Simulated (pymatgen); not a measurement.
# Cs₂Ni₃Se₄: X-ray and neutron lines compared

Cs₂Ni₃Se₄, orthorhombic, space group Fmmm (No. 69), a = 6.207 Å, b = 10.588 Å and c = 14.732 Å (computed by DFT). Both patterns were computed from this one structure by kinematic theory, for Mo Kα₁ radiation (0.7093 Å) and neutrons of 1.594 Å (nuclear scattering alone). The axis d doesn’t depend on the wavelength, so lines of the same planes stand at the same place.

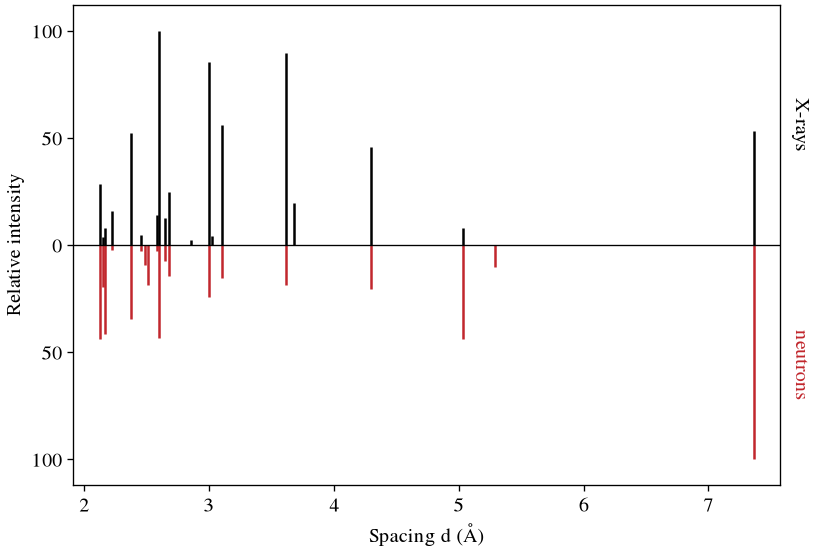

In the range that both cover, (133) (d = 2.602 Å) is the strongest line with X-rays and (002) (d = 7.366 Å) with neutrons. (002) goes from 53 % with X-rays to 100 % with neutrons. (113) goes from 89 % with X-rays to 19 % with neutrons. X-rays scatter from electrons, so Cs with 55 of them outweighs Ni with 28, and the atoms' scattering falls off towards small d. Neutrons scatter from nuclei, without such a fall-off, and with scattering lengths that have nothing to do with the number of electrons: 5.4 fm for Cs, 8.0 fm for Se and 10.3 fm for Ni. The X-ray pattern was computed with B factors of 0.8 to 1.1 Å², the neutron pattern with the atoms at rest. Both patterns are scaled to their strongest line in the range shown; lines under about 1 % are missing. Whether Cs₂Ni₃Se₄ takes this structure at room conditions isn't tested here.

Run times and hardware (pymatgen, Cs2Ni3Se4), all on 1 thread of Arm Neoverse V2, shared host:

| run | wall time |
| --- | --- |
| X-ray powder pattern | 1.5 s |
| neutron powder pattern | 1.3 s |
